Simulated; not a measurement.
# How the atoms of ZrO₂ vibrate

ZrO₂ in the cubic space group Fm3̄m. Drawn are two of the zone-centre modes. The arrows give direction and relative size of each atom's displacement. Modes computed with LDA by linear response (a plane-wave cutoff of 1143 eV and 8 × 8 × 8 k-points).

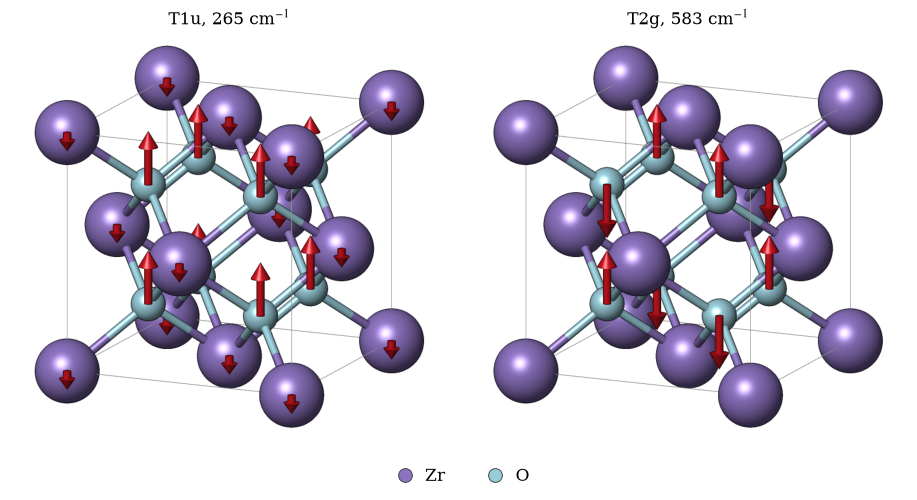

The T1u mode at 265 cm⁻¹ is threefold, so the motion can also point elsewhere; in it O has 74 % of the kinetic energy. It absorbs infrared light. The T2g mode at 583 cm⁻¹ is threefold, so the motion can also point elsewhere; in it the Zr atom stays at rest and the O atoms move. It is seen in Raman scattering. The electric field that a polar vibration sets up near the zone centre splits off a longitudinal mode at a higher frequency, which isn't drawn here.

Pure ZrO₂ takes this form only at high temperature.

Measured cost: 5.5 min on 2 threads of Intel Xeon Platinum 8259CL at 2.50GHz (Skylake/Cascade Lake), shared host (DFPT phonons and Raman tensors, LDA, ZrO2, 3 atoms, k-mesh 8×8×8, cutoff 1142.9 eV).
